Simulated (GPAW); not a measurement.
# X-ray absorption near the Al K edge of Al₂Ru with and without a core hole

Al₂Ru, tetragonal, space group I4/mmm (No. 139), a = 3.121 Å and c = 8.444 Å. Nearest to the absorbing atom are five Ru at 2.58 to 2.88 Å and nine Al at 2.69 to 3.12 Å. GPAW gave the spectrum, with LDA and dipole transitions into the empty bands. Each line is drawn as a Gaussian of 0.9 eV full width that widens to 3.5 eV at 25 eV.

Both curves are for the same site and scaled to the same mean over the first 20 eV, so a change of the whole doesn't show. Each counts energy from its own Fermi level.

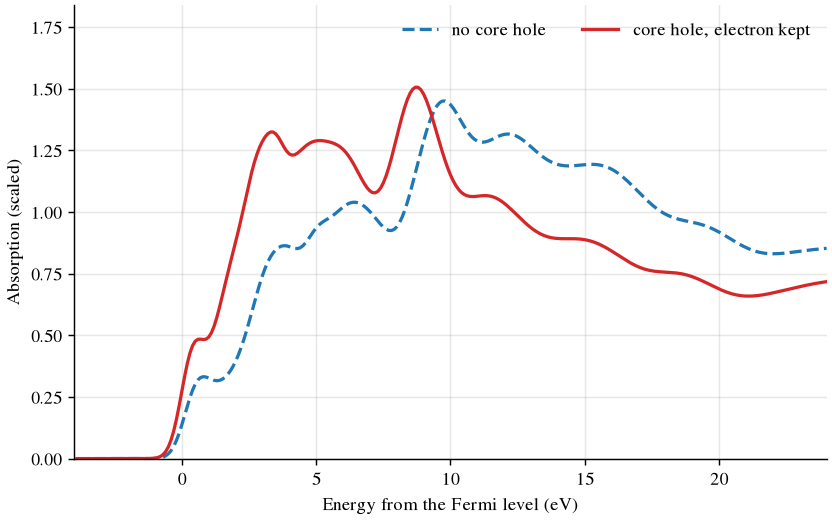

With the hole, the first 6 eV of the scaled curve hold 1.6 times the weight that they hold without it. Point by point the curves differ by up to 38 % of the greatest height. A core hole attracts the excited electron and pulls the empty states of its atom down. With holes 7.9 Å apart the shape may not be converged with the size of the cell. The structure is taken as given: this run doesn't tell whether it is the form that the compound takes at room conditions.

Values given without a source come from calculations.

Wall times of the underlying runs (GPAW, LDA, Al2Ru, cutoff 430 eV), all on 4 MPI ranks of Arm Neoverse V2, shared host:

| run | atoms | k-mesh | spectrum's k-mesh | empty bands | core hole | wall time |
| --- | --- | --- | --- | --- | --- | --- |
| SCF | 3 | 11×11×11 | – | – | – | 14 s |
| core-level spectrum | 3 | 15×15×15 | 14×14×14 | 33 | – | 1.9 min |
| core-level spectrum | 27 | 4×4×4 | 5×5×5 | 267 | XCH | 12 min |
